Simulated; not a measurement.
**Europium, bcc: r²SCAN0 after r²SCAN**

Aim: see what exact exchange does to the levels and moments, and what it costs. The geometry was relaxed under r²SCAN beforehand and is kept. Exact exchange is dear, so the k-mesh is coarse, and r²SCAN is run on the same mesh for comparison.

Computed with an electronic-structure code (DFT, plane waves (500 eV) with PBE-made PAW files, scalar-relativistic; functionals as named at each step, unless a step says otherwise).

**What is known from experiment.**

Europium metal is divalent at ambient pressure and becomes antiferromagnetic below a Néel temperature of 90 K, a value quoted from earlier work [2].

The metal is very soft. Synchrotron X-ray diffraction in a diamond anvil cell, on a polycrystalline sample of 99.98% purity at room temperature without a pressure medium, gave a bulk modulus of 10.9 ± 0.6 GPa and a pressure derivative of 3.0 ± 0.2 [1]. Both come from one third-order Birch–Murnaghan fit to the volumes of the bcc phase up to 12 GPa [1], so the two parameters are correlated. A later paper quotes a bulk modulus of 11 GPa from the literature [2], which is not necessarily an independent measurement. The room-temperature modulus belongs to the paramagnetic state and is lowered by thermal expansion relative to a static lattice. At room temperature the bcc structure transforms abruptly to hcp near 12 GPa [1].

The ¹⁵¹Eu Mössbauer isomer shift is −7.33 mm/s at ambient pressure, again an earlier value [2]. It rises under compression, reflecting a growing s-electron density at the nucleus [2]. Synchrotron Mössbauer spectroscopy gives an initial slope of about 0.35 mm/s per GPa up to 10 GPa, both at 44 K and at ambient temperature; earlier measurements to 1.6 GPa gave 0.48 ± 0.05 mm/s per GPa [2]. The different pressure ranges may account for part of the gap.

Sources

[1] "Pressure-Induced Structure Transitions in Eu Metal to 92 GPa" (2010, arXiv:1012.3782)
[2] "Synchrotron x-ray spectroscopy studies of valence and magnetic state in europium metal to extreme pressures" (2012, arXiv:1203.3387)

This is context; the session makes no direct comparison.

### Step 1. The system as given

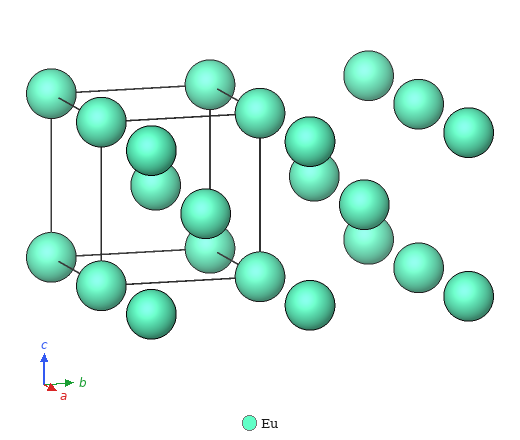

The structure, seen slightly off an axis (europium green). 2×2×1 cells are drawn. Any atoms on the faces are drawn again on the opposite ones.

As a file:

```cif
data_structure
_symmetry_space_group_name_H-M 'Im-3m'
_symmetry_Int_Tables_number 229
_cell_length_a 4.4568
_cell_length_b 4.4568
_cell_length_c 4.4568
_cell_angle_alpha 90.000
_cell_angle_beta 90.000
_cell_angle_gamma 90.000
_cell_volume 88.53
loop_
_atom_site_label
_atom_site_type_symbol
_atom_site_symmetry_multiplicity
_atom_site_Wyckoff_symbol
_atom_site_fract_x
_atom_site_fract_y
_atom_site_fract_z
_atom_site_occupancy
Eu1 Eu 2 a 0.00000 0.00000 0.00000 1
```

The atoms start with moments of +6.97, -6.97 μB.

### Step 2. r²SCAN, coarse mesh

The run with r²SCAN.

input.yaml reads:

```yaml
crystal:
  lattice:
    - [4.4568117488, 0.0, 0.0]
    - [0.0, 4.4568117488, 0.0]
    - [0.0, 0.0, 4.4568117488]
  atoms:
    - { symbol: Eu, position: [0.0, 0.0, 0.0], spin: 6.972 }
    - { symbol: Eu, position: [0.5, 0.5, 0.5], spin: -6.972 }
hamiltonian:
  xc: r2scan
  pseudopotentials:
    kind: paw
    paw:
      Eu: "pseudopotentials/Eu.paw"
basis:
  ecutwfc: 500
  fft_grid_basis: typed
kpoints:
  mp_grid: { grid: [4, 4, 4], shift: [0, 0, 0] }
magnetization:
  spin_polarized: true
scf:
  occupations: { method: fermi_dirac, width: 0.1 }
```

Log, cut to the lines that bear on the results:

```text
Warning: RAYON_NUM_THREADS=4 ignored (pool sized by the plan → 4); use --threads N
band count auto-derived: 30 (N_el = 34.0; filled up to band 17; 29 by the electrons, moments and atoms)
[...]
Pseudopotentials: kind: paw
Pseudopotential: Eu, paw, valence charge 17, recommended cutoff 500 eV (meta_gga), <dir>
Functional definition: r2SCAN
[...]
Crystal: 2 atoms, lattice volume = 88.526 Å³
Basis set: ecut = 500 eV, 2301 PW (Γ), exchange–correlation on 144×144×144 points (64 copies of the dense FFT grid, shifted against one another)
Bands: 30, of which v1, the nominal top of the filled ones, is band 17 counted from 1 (16 counted from 0)
Symmetry: 48 space group operations
Space group: Pm-3m (ITA 221), of the structure as read, at distance tolerance 4.5e-5 Å
Magnetic group: BNS 221.97 (UNI 1599), of the structure as read, at distance tolerance 4.5e-5 Å
k-points: 10 of 64
[...]
Starting moments: Σ|m| = 13.944 μB on 2 of 2 sites
Starting magnetic order: antiferromagnet; a translation exchanges its spin sublattices: spin-degenerate at every k-point
[...]
SCF iter   1: F=—  HF=-17558.150250 eV  |F-HF|=—  |Δ(HF+E_count)|=         —  Δρ=4.03e-2 (↑4.03e-2 ↓4.03e-2)  dr2=8.53e-1  dr2_τ=2.76e-3  dr2_m=1.06e0  M=0.000 μB ∫|m|=13.723 μB  β_m=0.30  ethr=2.52e-3  ⟨swp⟩=4.1  Hψ=1719  notcnv=0
[...]
spin=Collinear: Kerker preconditioning applied to the charge; magnetization (m = ρ↑ − ρ↓) channel mixes plain (no charge-response kernel on spin).
[...]
SCF iter  18: F=-17560.252222 eV  HF=-17560.252222 eV  |F-HF|=4.03e-8  |Δ(HF+E_count)|=   1.51e-8  Δρ=5.30e-6 (↑5.30e-6 ↓5.30e-6)  dr2=4.54e-8  dr2_τ=1.16e-11  dr2_m=1.11e-8  M=0.000 μB ∫|m|=14.094 μB  ethr=4.80e-12  ⟨swp⟩=9.7  Hψ=1512  notcnv=0
[...]
this state was not tested for a lower state beside it, because the mixer in use, unlike msr1, does not test its closes by its own steps (another_mixer; see scf.mixing.algorithm and scf.lower_state_search)
SCF converged after 18 iterations
Magnetization: 0.0000 μB (17.0000 up, 17.0000 down)
Absolute magnetization: 14.0944 μB (∫|ρ↑−ρ↓|, with the PAW one-centre terms)
Spin contamination: 6.9368 ħ² per cell (⟨S²⟩ above its minimum at these occupations)
Per-site moments (μB) at R_I (Å): [(6.967235680507486, 1.5921312801676222), (-6.967235680507486, 1.5921312801676222)]
Free energy (F): -17560.252222 eV
[...]
E sigma→0 (E₀):  -17560.193900 eV
Entropy (-TS):   -0.116646 eV (-58.323 meV/atom)
Fermi energy:    8.595227 eV
[...]
```

Caution: the run may have ended on a state that is not the lowest.

Run time: 2.6 s. Hardware: 4 threads of an x86-64 CPU, shared host; peak memory 0.68 GiB.

### Step 3. r²SCAN0 on the coarse mesh

The run with r²SCAN0.

Edit input.yaml of step 2 so:

```diff
@@ -9,3 +9,3 @@
 hamiltonian:
-  xc: r2scan
+  xc: r2scan0
   pseudopotentials:
```

Log, cut to the lines that bear on the results:

```text
Warning: RAYON_NUM_THREADS=4 ignored (pool sized by the plan → 4); use --threads N
band count auto-derived: 30 (N_el = 34.0; filled up to band 17; 29 by the electrons, moments and atoms)
[...]
[... 2 set-up lines as earlier in the session ...]
Functional definition: r2SCAN0
[...]
Crystal: 2 atoms, lattice volume = 88.526 Å³
Basis set: ecut = 500 eV, 2301 PW (Γ), exchange–correlation on 144×144×144 points (64 copies of the dense FFT grid, shifted against one another)
Bands: 30, of which v1, the nominal top of the filled ones, is band 17 counted from 1 (16 counted from 0)
[... 2 set-up lines as earlier in the session ...]
Magnetic group: BNS 221.97 (UNI 1599), of the structure as read, at distance tolerance 4.5e-5 Å
k-points: 10 of 64
[...]
hybrid SCF converged: 4 outer / 20 inner (+25 warm-up), last move |dexx| = 1.32e-8 eV, tail = 4.83e-8 eV
Magnetization: 0.0006 μB (17.0003 up, 16.9997 down)
Absolute magnetization: 14.2430 μB (∫|ρ↑−ρ↓|, with the PAW one-centre terms)
Spin contamination: 7.0408 ħ² per cell (⟨S²⟩ above its minimum at these occupations)
Per-site moments (μB) at R_I (Å): [(7.05786185643561, 1.5921312801676222), (-7.057611503561936, 1.5921312801676222)]
Free energy (F): -17555.724925 eV
Frozen-core exchange: fock
[...]
E sigma→0 (E₀):  -17555.711725 eV
Entropy (-TS):   -0.026400 eV (-13.200 meV/atom)
Fermi energy:    8.732774 eV
[...]
--- Band table (eV; the first three rows and the last of 20) ---
[... band rows left out ...]
[...]
  guard bands above this table: 9 of the run's 30 bands. The solve was not asked for them (output.publish_guard_bands: true or output.eigenvalues: true publishes all)
```

Wall time 29 s (4 threads of an x86-64 CPU, shared host); peak memory 1.6 GiB.

### Step 4. Side by side

| functional | gap on the mesh | Fermi energy (eV) | magnetic state | SCF cycles | exchange loops | CPU time |
| --- | --- | --- | --- | --- | --- | --- |
| r²SCAN | none (levels filled in part) | 8.595 | antiferromagnetic, up to 6.97 μB per atom | 18 | - | 7.8 s |
| r²SCAN0 | none (levels filled in part) | 8.733 | antiferromagnetic, up to 7.06 μB per atom | 45 | 4 | 100 s |

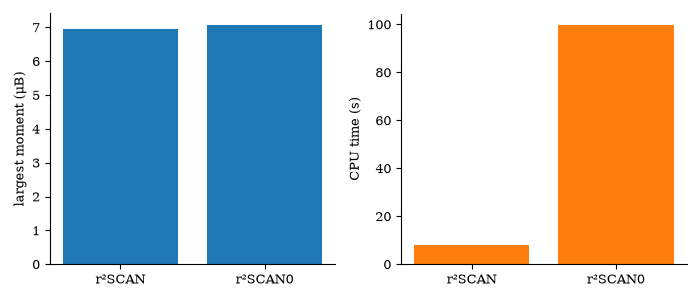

Largest moment and CPU time by functional.

### Step 5. Results

```
                             quantity                                      value
                          r²SCAN: gap               none (levels filled in part)
               r²SCAN: magnetic state  antiferromagnetic, up to 6.97 μB per atom
                         r²SCAN0: gap               none (levels filled in part)
              r²SCAN0: magnetic state  antiferromagnetic, up to 7.06 μB per atom
  r²SCAN0: SCF cycles, exchange loops                                      45, 4
r²SCAN0: CPU time over that of r²SCAN                                         13
```

**Reading.** Both r²SCAN and r²SCAN0 leave levels filled in part. The largest moment goes from 6.97 to 7.06 μB. r²SCAN0 cost 13 times the CPU time of r²SCAN. The exchange operator of r²SCAN0 was renewed in 4 outer loops. The cell taken over is 6 % smaller than the measured one (47.13 Å³/atom, COD). Absolute energies differ from functional to functional, by eV per atom at times, and say nothing by themselves. Open f shells have many self-consistent states; this one is what the start led to.
